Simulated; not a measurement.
## Na_Mg (0) in a 42-atom cell of Na2MgCl4 (Pbam)

Wanted: the geometry of Na_Mg at charge 0 in Na2MgCl4 (Pbam), and the states that it brings. We take a cell of 42 host atoms with 1 Mg taken out and 1 Na put in.

Program: an electronic-structure code. Level of theory: plane-wave PAW DFT, PBEsol; relaxation and single points of a defect supercell. Results are calculated unless marked as measured.

## 1. Starting point

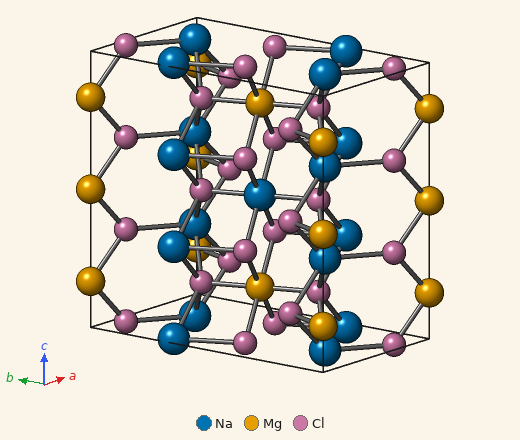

The cell as given, from a free direction (sodium blue, magnesium orange, chlorine pink). Some periodic images of atoms are drawn too.

The cell holds 42 atoms: 13 Na, 5 Mg and 24 Cl. Its edges and angles: a = 6.880 Å, b = 11.789 Å, c = 11.377 Å, α = 90.0°, β = 90.0°, γ = 90.0°. It derives from Na2MgCl4 (space group Pbam). Nearest the centre at fractional (0.500, 0.500, 0.667): Na33 at 0.00 Å, Cl37 at 2.46 Å, Cl38 at 2.46 Å, Cl28 at 2.55 Å, Cl27 at 2.55 Å, Cl42 at 2.55 Å, Cl41 at 2.55 Å, Mg19 at 3.79 Å.

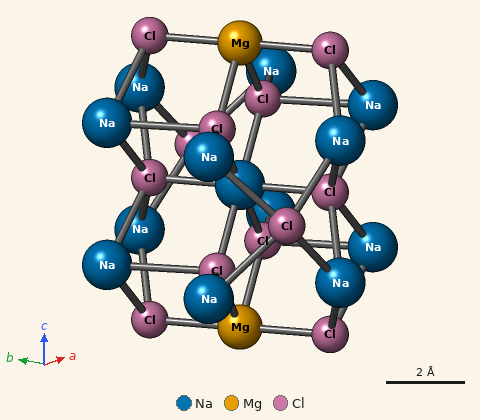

The atoms within 5 Å of the centre.

Screening for the image-charge correction: ε∞ = (2.70, 2.76, 2.77), ε0 = (6.43, 8.70, 6.62), computed on the host (DFPT, PBEsol).

The cell's shortest repeat is 6.9 Å.

The run is spin-polarised, with the moment locked to 1 μB.

## 2. Relaxing the atoms, PBEsol

The atoms start from small random displacements, which break the site symmetry. Forces are taken at one point at (¼, ¼, ¼). The electron count is odd, so at least one spin is unpaired; this run locks the moment at 1 μB.

Input file q0_M1.relax/input.yaml:

```yaml
crystal:
  lattice:
    - [6.87985061, 0.0, 0.0]
    - [0.0, 11.78917421, 0.0]
    - [0.0, 0.0, 11.37719258]
  atoms:
    - { symbol: Na, position: [0.08588898, 0.6808967, 0.16666667] }
    - { symbol: Na, position: [0.91411102, 0.3191033, 0.16666667] }
    - { symbol: Na, position: [0.41411102, 0.1808967, 0.16666667] }
    - { symbol: Na, position: [0.58588898, 0.8191033, 0.16666667] }
    - { symbol: Mg, position: [0.5, 0.5, 0.0] }
    - { symbol: Mg, position: [0.0, 0.0, 0.0] }
    - { symbol: Cl, position: [0.12053902, 0.19631038, 0.0] }
    - { symbol: Cl, position: [0.87946098, 0.80368962, 0.0] }
    - { symbol: Cl, position: [0.62053902, 0.30368962, 0.0] }
    - { symbol: Cl, position: [0.37946098, 0.69631038, 0.0] }
    - { symbol: Cl, position: [0.23629736, 0.95598211, 0.16666667] }
    - { symbol: Cl, position: [0.76370264, 0.04401789, 0.16666667] }
    - { symbol: Cl, position: [0.73629736, 0.54401789, 0.16666667] }
    - { symbol: Cl, position: [0.26370264, 0.45598211, 0.16666667] }
    - { symbol: Na, position: [0.08588898, 0.6808967, 0.5] }
    - { symbol: Na, position: [0.91411102, 0.3191033, 0.5] }
    - { symbol: Na, position: [0.41411102, 0.1808967, 0.5] }
    - { symbol: Na, position: [0.58588898, 0.8191033, 0.5] }
    - { symbol: Mg, position: [0.5, 0.5, 0.33333333] }
    - { symbol: Mg, position: [0.0, 0.0, 0.33333333] }
    - { symbol: Cl, position: [0.12053902, 0.19631038, 0.33333333] }
    - { symbol: Cl, position: [0.87946098, 0.80368962, 0.33333333] }
    - { symbol: Cl, position: [0.62053902, 0.30368962, 0.33333333] }
    - { symbol: Cl, position: [0.37946098, 0.69631038, 0.33333333] }
    - { symbol: Cl, position: [0.23629736, 0.95598211, 0.5] }
    - { symbol: Cl, position: [0.76370264, 0.04401789, 0.5] }
    - { symbol: Cl, position: [0.73629736, 0.54401789, 0.5] }
    - { symbol: Cl, position: [0.26370264, 0.45598211, 0.5] }
    - { symbol: Na, position: [0.08588898, 0.6808967, 0.83333333] }
    - { symbol: Na, position: [0.91411102, 0.3191033, 0.83333333] }
    - { symbol: Na, position: [0.41411102, 0.1808967, 0.83333333] }
    - { symbol: Na, position: [0.58588898, 0.8191033, 0.83333333] }
    - { symbol: Na, position: [0.5, 0.5, 0.66666667] }
    - { symbol: Mg, position: [0.0, 0.0, 0.66666667] }
    - { symbol: Cl, position: [0.12053902, 0.19631038, 0.66666667] }
    - { symbol: Cl, position: [0.87946098, 0.80368962, 0.66666667] }
    - { symbol: Cl, position: [0.62053902, 0.30368962, 0.66666667] }
    - { symbol: Cl, position: [0.37946098, 0.69631038, 0.66666667] }
    - { symbol: Cl, position: [0.23629736, 0.95598211, 0.83333333] }
    - { symbol: Cl, position: [0.76370264, 0.04401789, 0.83333333] }
    - { symbol: Cl, position: [0.73629736, 0.54401789, 0.83333333] }
    - { symbol: Cl, position: [0.26370264, 0.45598211, 0.83333333] }
  host:
    repeats: [1, 1, 3]
    atoms:
      - { symbol: Na, position: [0.08588898, 0.6808967, 0.5] }
      - { symbol: Na, position: [0.91411102, 0.3191033, 0.5] }
      # ... 12 more atoms of the perfect host
basis:
  ecutwfc: 420
  xc_grid: 2
hamiltonian:
  xc: pbesol
kpoints:
  mp_grid: { grid: [1, 1, 1], shift: [0.25, 0.25, 0.25] }
magnetization:
  spin_polarized: true
  initial_magnetization: 1
  spin_locking: { lock_magnetization: hard }
scf:
  occupations: { method: fixed }
  max_iter: 60
output:
  forces: true
  charged_corrections:
    epsilon: [2.7, 2.76, 2.77]
    static_epsilon: [6.43, 8.7, 6.62]
    defect_position: [0.5, 0.5, 0.666667]
relax:
  f_tol: 0.02
  max_steps: 80
  random_displacement: { seed: 8355 }
checkpoint:
  write: "../q0_M1.relax.run"
  compress: false
  write_wavefunctions: true
  write_every: 100000
```

Launch:

```
dft run input.yaml --threads 2 --pin off --max-ram 3768MiB --backend cpu --events-out ev --progress --plain --runs-dir out
```

Numbers of over 12 decimals in the logs are rounded to 6 here.

Output:

```text
[... repeated set-up lines and file paths are left out, and long positions are rounded to six places ...]
Engine: dft, aarch64-unknown-linux-gnu
Pseudopotentials: kind: paw
Pseudopotential: Na, paw, valence charge 9, recommended cutoff 420 eV (normal), Na.paw
Pseudopotential: Mg, paw, valence charge 10, recommended cutoff 420 eV (normal), Mg.paw
Pseudopotential: Cl, paw, valence charge 7, recommended cutoff 420 eV (normal), Cl.paw
Functional definition: PBEsol
  exchange = pbesol_x
  correlation = pbesol_c
Crystal: 42 atoms, lattice volume = 922.779 Å³
Basis set: ecut = 420 eV, 18023 PW (Γ), exchange–correlation on 96×160×160 points (8 copies of the dense FFT grid, shifted against one another)
Bands: 210, of which v1, the nominal top of the filled ones, is band 168 counted from 1 (167 counted from 0)
Symmetry: 1 space group operations
k-points: 1
Non-local potential: Na, projectors of the file, l = 0: 3, l = 1: 2, l = 2: 1
Non-local potential: Mg, projectors of the file, l = 0: 3, l = 1: 2, l = 2: 1
Non-local potential: Cl, projectors of the file, l = 0: 2, l = 1: 2, l = 2: 2
PAW form: soft (Blöchl's): semilocal exchange-correlation on the pseudo side does not see the compensation charge
PAW frozen core: Na, regenerated for the run's functional, and the local potential with it (the file was generated under x = pbe(κ = 0.804, μ = 0.219515), c = pbe(β = 0.066725))
PAW frozen core: Mg, regenerated for the run's functional, and the local potential with it (the file was generated under x = pbe(κ = 0.804, μ = 0.219515), c = pbe(β = 0.066725))
PAW frozen core: Cl, regenerated for the run's functional, and the local potential with it (the file was generated under x = pbe(κ = 0.804, μ = 0.219515), c = pbe(β = 0.066725))
PAW one-centre angular grid: Na, 110 points (default); XC on 64 Gauss nodes
PAW one-centre angular grid: Mg, 110 points (default); XC on 64 Gauss nodes
PAW one-centre angular grid: Cl, 110 points (default); XC on 64 Gauss nodes
Initial density: superposition of atomic densities (chi_scale 0.1, normalization cell, long waves kept (reshape's long-wave potential 0.06 eV rms))
Starting moments: Σ|m| = 1 μB on 42 of 42 sites
Initial wavefunctions: pseudopotential atomic-orbital guess
Functional: x = pbesol(κ = 0.804, μ = 0.123457), c = pbesol(β = 0.046)
SCF iter   1: F=—  HF=-54296.324782 eV  |F-HF|=—  |Δ(HF+E_count)|=         —  Δρ=3.37e-2 (↑3.05e-2 ↓3.37e-2)  dr2=3.56e1  dr2_m=4.37e-2  M=1.000 μB ∫|m|=1.017 μB  β_m=0.30  ethr=3.10e-3  ⟨swp⟩=5.0  Hψ=1206  notcnv=0  defer=76
preconditioner: auto → Resta (q_TF=auto, 2.304 Å⁻¹)  ε∞=3.1  [insulator: Δε(μ)=0.077 eV  Ē_g=11.586 eV  n_scr=192 (ndim 8)  ℏωp=16.9 eV  f_vac=0.018  ε∞_Penn≈3.1]
spin=Collinear: Resta preconditioning applied to the charge; magnetization (m = ρ↑ − ρ↓) channel mixes plain (no charge-response kernel on spin).
SCF iter   2: F=—  HF=-54286.114146 eV  |F-HF|=—  |Δ(HF+E_count)|=    1.02e1  Δρ=2.13e-2 (↑1.86e-2 ↓2.13e-2)  dr2=1.53e1  dr2_m=6.72e-2  M=1.000 μB ∫|m|=1.035 μB  β_m=0.53  ethr=3.10e-3  ⟨swp⟩=2.0  Hψ=725  notcnv=0  defer=77
SCF iter   3: F=—  HF=-54279.903128 eV  |F-HF|=—  |Δ(HF+E_count)|=    6.21e0  Δρ=9.62e-3 (↑4.77e-3 ↓9.62e-3)  dr2=3.97e0  dr2_m=1.14e-1  M=1.000 μB ∫|m|=1.081 μB  β_m=0.52  ethr=3.10e-3  ⟨swp⟩=3.5  Hψ=683  notcnv=0  defer=79
SCF iter   4: F=—  HF=-54279.048325 eV  |F-HF|=—  |Δ(HF+E_count)|=   8.55e-1  Δρ=5.60e-3 (↑2.79e-3 ↓5.60e-3)  dr2=1.05e0  dr2_m=4.72e-2  M=1.000 μB ∫|m|=1.057 μB  β_m=0.72  ethr=1.18e-3  ⟨swp⟩=2.5  Hψ=454  notcnv=0  defer=80
SCF iter   5: F=—  HF=-54278.914322 eV  |F-HF|=—  |Δ(HF+E_count)|=   1.34e-1  Δρ=5.27e-3 (↑1.50e-3 ↓5.27e-3)  dr2=8.71e-1  dr2_m=4.42e-2  M=1.000 μB ∫|m|=1.053 μB  β_m=0.63  ethr=3.12e-4  ⟨swp⟩=3.5  Hψ=508  notcnv=0  defer=81
SCF iter   6: F=—  HF=-54278.835366 eV  |F-HF|=—  |Δ(HF+E_count)|=   7.90e-2  Δρ=4.85e-3 (↑6.53e-4 ↓4.85e-3)  dr2=6.98e-1  dr2_m=4.60e-2  M=1.000 μB ∫|m|=1.056 μB  β_m=0.49  ethr=2.60e-4  ⟨swp⟩=2.0  Hψ=463  notcnv=0  defer=81
SCF iter   7: F=—  HF=-54278.833839 eV  |F-HF|=—  |Δ(HF+E_count)|=   1.53e-3  Δρ=4.21e-3 (↑5.49e-4 ↓4.21e-3)  dr2=4.93e-1  dr2_m=3.44e-2  M=1.000 μB ∫|m|=1.059 μB  β_m=0.48  ethr=2.08e-4  ⟨swp⟩=2.5  Hψ=352  notcnv=0  defer=81
SCF iter   8: F=—  HF=-54278.819924 eV  |F-HF|=—  |Δ(HF+E_count)|=   1.39e-2  Δρ=2.68e-3 (↑3.70e-4 ↓2.68e-3)  dr2=1.92e-1  dr2_m=1.44e-2  M=1.000 μB ∫|m|=1.055 μB  β_m=0.48  ethr=1.47e-4  ⟨swp⟩=1.0  Hψ=344  notcnv=0  defer=81
SCF iter   9: F=—  HF=-54278.814387 eV  |F-HF|=—  |Δ(HF+E_count)|=   5.54e-3  Δρ=1.17e-3 (↑2.27e-4 ↓1.17e-3)  dr2=2.83e-2  dr2_m=2.72e-3  M=1.000 μB ∫|m|=1.053 μB  β_m=0.50  ethr=5.74e-5  ⟨swp⟩=2.5  Hψ=350  notcnv=0  defer=81
SCF iter  10: F=—  HF=-54278.813338 eV  |F-HF|=—  |Δ(HF+E_count)|=   1.05e-3  Δρ=3.53e-4 (↑1.33e-4 ↓3.53e-4)  dr2=2.81e-3  dr2_m=2.69e-4  M=1.000 μB ∫|m|=1.054 μB  β_m=0.55  ethr=8.44e-6  ⟨swp⟩=2.5  Hψ=429  notcnv=0  defer=81
SCF iter  11: F=—  HF=-54278.813984 eV  |F-HF|=—  |Δ(HF+E_count)|=   6.46e-4  Δρ=3.19e-4 (↑7.26e-5 ↓3.19e-4)  dr2=2.31e-3  dr2_m=1.95e-4  M=1.000 μB ∫|m|=1.053 μB  β_m=0.56  ethr=8.38e-7  ⟨swp⟩=2.0  Hψ=516  notcnv=0  defer=81
SCF iter  12: F=—  HF=-54278.814196 eV  |F-HF|=—  |Δ(HF+E_count)|=   2.12e-4  Δρ=1.45e-4 (↑3.24e-5 ↓1.45e-4)  dr2=5.40e-4  dr2_m=4.15e-5  M=1.000 μB ∫|m|=1.054 μB  β_m=0.55  ethr=6.89e-7  ⟨swp⟩=2.0  Hψ=424  notcnv=0  defer=81
SCF iter  13: F=—  HF=-54278.814248 eV  |F-HF|=—  |Δ(HF+E_count)|=   5.23e-5  Δρ=8.04e-5 (↑2.15e-5 ↓8.04e-5)  dr2=2.03e-4  dr2_m=1.15e-5  M=1.000 μB ∫|m|=1.055 μB  β_m=0.46  ethr=1.61e-7  ⟨swp⟩=2.0  Hψ=427  notcnv=0  defer=81
SCF iter  14: F=—  HF=-54278.814261 eV  |F-HF|=—  |Δ(HF+E_count)|=   1.33e-5  Δρ=2.05e-5 (↑1.22e-5 ↓2.05e-5)  dr2=1.29e-5  dr2_m=4.44e-7  M=1.000 μB ∫|m|=1.055 μB  β_m=0.70  ethr=6.05e-8  ⟨swp⟩=2.0  Hψ=423  notcnv=0  defer=81
SCF iter  15: F=—  HF=-54278.814285 eV  |F-HF|=—  |Δ(HF+E_count)|=   2.36e-5  Δρ=6.33e-6 (↑3.10e-6 ↓6.33e-6)  dr2=1.45e-6  dr2_m=8.38e-8  M=1.000 μB ∫|m|=1.055 μB  β_m=0.72  ethr=2.99e-9  ⟨swp⟩=3.0  Hψ=1032  notcnv=0
SCF iter  16: F=—  HF=-54278.814286 eV  |F-HF|=—  |Δ(HF+E_count)|=   1.34e-6  Δρ=5.11e-6 (↑1.36e-6 ↓5.11e-6)  dr2=6.93e-7  dr2_m=5.20e-8  M=1.000 μB ∫|m|=1.055 μB  β_m=0.64  ethr=4.32e-10  ⟨swp⟩=3.0  Hψ=784  notcnv=0
SCF iter  17: F=—  HF=-54278.814286 eV  |F-HF|=—  |Δ(HF+E_count)|=   1.12e-7  Δρ=4.53e-6 (↑1.08e-6 ↓4.53e-6)  dr2=5.43e-7  dr2_m=4.38e-8  M=1.000 μB ∫|m|=1.055 μB  β_m=0.57  ethr=2.07e-10  ⟨swp⟩=2.0  Hψ=763  notcnv=0
SCF iter  18: F=-54278.814286 eV  HF=-54278.814286 eV  |F-HF|=5.11e-8  |Δ(HF+E_count)|=   1.61e-8  Δρ=2.23e-6 (↑5.39e-7 ↓2.23e-6)  dr2=9.47e-8  dr2_m=1.02e-8  M=1.000 μB ∫|m|=1.055 μB  ethr=1.62e-10  ⟨swp⟩=2.0  Hψ=441  notcnv=0
SCF 1 converged in 18 iterations: F = -54278.814286 eV  dr2 = 9.47e-8
  greatest PAW one-centre occupation: 1.000 electrons in one spin orbital (limit 2), on the Mg atom at site 5 (counted from 0), in its partial waves of l = 0
relax step   1: F+E_penalty+E_count = -54278.81428641 eV  Δ(F+E_penalty+E_count) = +0.000e0 eV  max|allowed force component| = 1.126e0 eV/Å  Δτ_max = 0.0000 Å  (18 SCF iters, dr2 threshold 1.00e-5 eV, accepted)
[... the SCF cycles and remarks between the steps are left out from here to the last step ...]
relax step   2: F+E_penalty+E_count = -54279.47616929 eV  Δ(F+E_penalty+E_count) = -6.619e-1 eV  max|allowed force component| = 4.347e-1 eV/Å  Δτ_max = 0.1779 Å  (10 SCF iters, dr2 threshold 7.93e-5 eV, accepted)
relax step   3: F+E_penalty+E_count = -54279.64267912 eV  Δ(F+E_penalty+E_count) = -1.665e-1 eV  max|allowed force component| = 4.117e-2 eV/Å  Δτ_max = 0.1224 Å  (9 SCF iters, dr2 threshold 1.18e-5 eV, accepted)
relax step   4: F+E_penalty+E_count = -54279.64540343 eV  Δ(F+E_penalty+E_count) = -2.724e-3 eV  max|allowed force component| = 2.646e-2 eV/Å  Δτ_max = 0.0434 Å  (10 SCF iters, accepted)
SCF iter   1: F=—  HF=-54279.649403 eV  |F-HF|=—  |Δ(HF+E_count)|=         —  Δρ=5.32e-4 (↑4.06e-4 ↓5.32e-4)  dr2=8.67e-3  dr2_m=1.70e-4  M=1.000 μB ∫|m|=1.060 μB  β_m=0.30  ethr=1.95e-5  ⟨swp⟩=5.0  Hψ=712  notcnv=0  defer=81
SCF iter   2: F=—  HF=-54279.647905 eV  |F-HF|=—  |Δ(HF+E_count)|=   1.50e-3  Δρ=3.36e-4 (↑2.92e-4 ↓3.36e-4)  dr2=2.86e-3  dr2_m=2.12e-5  M=1.000 μB ∫|m|=1.060 μB  β_m=0.47  ethr=2.59e-6  ⟨swp⟩=1.0  Hψ=448  notcnv=0  defer=81
SCF iter   3: F=—  HF=-54279.647057 eV  |F-HF|=—  |Δ(HF+E_count)|=   8.49e-4  Δρ=2.29e-4 (↑1.07e-4 ↓2.29e-4)  dr2=1.48e-3  dr2_m=7.36e-5  M=1.000 μB ∫|m|=1.059 μB  β_m=0.45  ethr=8.53e-7  ⟨swp⟩=2.5  Hψ=611  notcnv=0  defer=81
SCF iter   4: F=—  HF=-54279.646851 eV  |F-HF|=—  |Δ(HF+E_count)|=   2.06e-4  Δρ=9.62e-5 (↑4.39e-5 ↓9.62e-5)  dr2=2.62e-4  dr2_m=1.34e-5  M=1.000 μB ∫|m|=1.059 μB  β_m=0.43  ethr=4.41e-7  ⟨swp⟩=2.0  Hψ=425  notcnv=0  defer=77
SCF iter   5: F=—  HF=-54279.646829 eV  |F-HF|=—  |Δ(HF+E_count)|=   2.17e-5  Δρ=1.99e-5 (↑1.53e-5 ↓1.99e-5)  dr2=1.49e-5  dr2_m=3.80e-7  M=1.000 μB ∫|m|=1.059 μB  β_m=0.51  ethr=7.81e-8  ⟨swp⟩=1.0  Hψ=344  notcnv=0  defer=76
SCF iter   6: F=—  HF=-54279.646600 eV  |F-HF|=—  |Δ(HF+E_count)|=   2.29e-4  Δρ=1.54e-5 (↑7.29e-6 ↓1.54e-5)  dr2=7.66e-6  dr2_m=3.50e-7  M=1.000 μB ∫|m|=1.059 μB  β_m=0.48  ethr=4.45e-9  ⟨swp⟩=2.0  Hψ=610  notcnv=0  defer=76
SCF iter   7: F=—  HF=-54279.646600 eV  |F-HF|=—  |Δ(HF+E_count)|=   1.03e-8  Δρ=6.11e-6 (↑4.20e-6 ↓6.11e-6)  dr2=1.08e-6  dr2_m=3.67e-8  M=1.000 μB ∫|m|=1.059 μB  β_m=0.51  ethr=2.29e-9  ⟨swp⟩=1.5  Hψ=375  notcnv=0  defer=76
SCF iter   8: F=—  HF=-54279.646600 eV  |F-HF|=—  |Δ(HF+E_count)|=   2.31e-7  Δρ=2.70e-6 (↑2.02e-6 ↓2.70e-6)  dr2=2.20e-7  dr2_m=5.37e-9  M=1.000 μB ∫|m|=1.059 μB  β_m=0.55  ethr=3.23e-10  ⟨swp⟩=2.0  Hψ=403  notcnv=0  defer=76
SCF iter   9: F=-54279.646600 eV  HF=-54279.646600 eV  |F-HF|=1.89e-8  |Δ(HF+E_count)|=   1.10e-7  Δρ=6.87e-7 (↑5.58e-7 ↓6.87e-7)  dr2=1.85e-8  dr2_m=2.82e-10  M=1.000 μB ∫|m|=1.059 μB  ethr=2.99e-11  ⟨swp⟩=3.0  Hψ=1062  notcnv=0
SCF 5 converged in 9 iterations: F = -54279.646600 eV  dr2 = 1.85e-8
relax step   5: F+E_penalty+E_count = -54279.64660037 eV  Δ(F+E_penalty+E_count) = -1.197e-3 eV  max|allowed force component| = 8.142e-3 eV/Å  Δτ_max = 0.0129 Å  (9 SCF iters, accepted)
NSCF: frozen V_eff on 1 k-points
the band table was solved once a step of the walk had ended and its energy, with any forces and stress, was formed, with the checks that follow a solve (2022 applications of the Hamiltonian). They found nothing against the state; [...]
SCF converged after 9 iterations
Stability checked in part: among states of this total moment the steps that led to this state did not find it unstable. No probe was made; neither looks for a lower state of another moment (fixed_total_moment; see scf.lower_state_search)
Magnetization: 1.0000 μB (168.0000 up, 167.0000 down)
Absolute magnetization: 1.0593 μB (∫|ρ↑−ρ↓|, with the PAW one-centre terms)
Spin contamination: 0.0003 ħ² per cell (⟨S²⟩ above its minimum at these occupations)
Per-site moments (μB) at R_I (Å): [(0.000158479, 1.142079), (0.000159538, 1.142303), (3.168278055470715e-5, 1.139881), [... 39 left out ...]
Free energy (F): -54279.646600 eV
Harris-Foulkes:  -54279.646600 eV  (|F-HF|=1.89e-8)
Internal energy: -54279.646600 eV  (E = F + TS)
E sigma→0 (E₀):  -54279.646600 eV
Fermi energy:    1.726053 (↑ 1.726053, ↓ 1.699346) eV
--- Per-component energies (eV) ---
  E_band       = -5027.076096
  E_kinetic    = 5833.289437
  E_local      = -31586.145473  (includes V_loc(G=0)·N_el)
  E_nonlocal   = 2680.558884
  E_hartree    = 11192.829594
  E_xc         = -3197.815412
  E_vxc        = -3760.283217  (∫ρ·V_xc dr)
  E_paw        = -20106.999703  (= ΣΔE_a)
  E_vpaw       = -580.157275  (= ΣTr[D̂ρ^β])
  E_aug_tail   = 0.002023  (compensation charges beyond the density's cutoff)
  E_ewald      = -19098.253652
  E_core_change = 2.887701  (= ΣΔE_core)
  E_smearing   = -0.000000  (= −TS)
  E_closure    = 0.000000  (closes the sum)
  Σ components = -54279.646600   (vs F -54279.646600, Δ=0.00e0)
--- Forces (eV/Å), atoms counted from 1 ---
  atom   1  Na     0.00102893     0.00113136     0.00046948
  atom   2  Na    -0.00168034    -0.00244998     0.00087476
  [... 2 atoms left out ...]
  atom   5  Mg    -0.00161073    -0.00123091    -0.00137010
  [... 10 atoms left out ...]
  atom  16  Na     0.00053169    -0.00038932    -0.00122983
  [... 2 atoms left out ...]
  atom  19  Mg    -0.00153475    -0.00216881     0.00428973
  [... 7 atoms left out ...]
  atom  27  Cl    -0.00230161     0.00079638    -0.00297751
  atom  28  Cl     0.00045925     0.00237190     0.00005911
  [... 4 atoms left out ...]
  atom  33  Na     0.00285987     0.00061510    -0.00064228
  [... 3 atoms left out ...]
  atom  37  Cl    -0.00186109     0.00076718    -0.00040855
  atom  38  Cl    -0.00388778    -0.00256494    -0.00103215
  [... 2 atoms left out ...]
  atom  41  Cl    -0.00283927    -0.00174918     0.00042871
  atom  42  Cl    -0.00246443     0.00230657    -0.00020522
  max |Σ_I F_I| component: 1.16e-4 eV/Å
--- Band table (eV) ---
  k-point 0 ↑: bands = ["-71.3968", "-71.3538", "-71.3529", "-71.1806", [... 202 left out ...] "11.3692", "11.4127", "11.4810", "11.5111"]
  k-point 0 ↓: bands = ["-71.3970", "-71.3539", "-71.3530", "-71.1807", [... 202 left out ...] "11.3812", "11.4243", "11.4984", "11.5231"]
--- Relaxed structure (5 steps of the walk, 5 accepted, 0 SCFs on fresh bases) ---
  F+E_penalty+E_count = -54279.64660037 eV   max|allowed force component| = 8.142e-3 eV/Å
  atoms:
    - { symbol: Na, position: [0.082449, 0.676792, 0.167173] }
    - { symbol: Na, position: [0.916788, 0.322803, 0.167341] }
    [... 2 atoms left out ...]
    - { symbol: Mg, position: [0.500256, 0.499779, 0.002025] }
    [... 10 atoms left out ...]
    - { symbol: Na, position: [0.915478, 0.322285, 0.498169] }
    [... 2 atoms left out ...]
    - { symbol: Mg, position: [0.499345, 0.499552, 0.332528] }
    [... 7 atoms left out ...]
    - { symbol: Cl, position: [0.745840, 0.547347, 0.484416] }
    - { symbol: Cl, position: [0.253927, 0.451738, 0.484841] }
    [... 4 atoms left out ...]
    - { symbol: Na, position: [0.499733, 0.499736, 0.667335] }
    [... 3 atoms left out ...]
    - { symbol: Cl, position: [0.637283, 0.286183, 0.666625] }
    - { symbol: Cl, position: [0.362291, 0.713212, 0.667999] }
    [... 2 atoms left out ...]
    - { symbol: Cl, position: [0.746034, 0.547388, 0.849844] }
    - { symbol: Cl, position: [0.254168, 0.451610, 0.850169] }
```

Elapsed: 2.8 min, on 2 threads of Arm Neoverse V2, shared host; peak memory 2.1 GiB; 5.4 min of CPU time.

[end of part 1 of 3]

[Logs are printed without paths, hosts, clocks, repeated set-up lines and the standing remarks that a program may print on its own settings, such as how far it seeks lower states.]

[Hosts, paths, dates, database ids (printed as entryN), source tags and the programs' standing remarks are cut or masked in the printed files.]

[A defect's name tells the site on which it was built; relaxed atoms can leave that site.]

[For some hosts the program warned that the k-mesh of the response run may be too coarse for force constants and the static dielectric constant; such warnings are not shown here.]
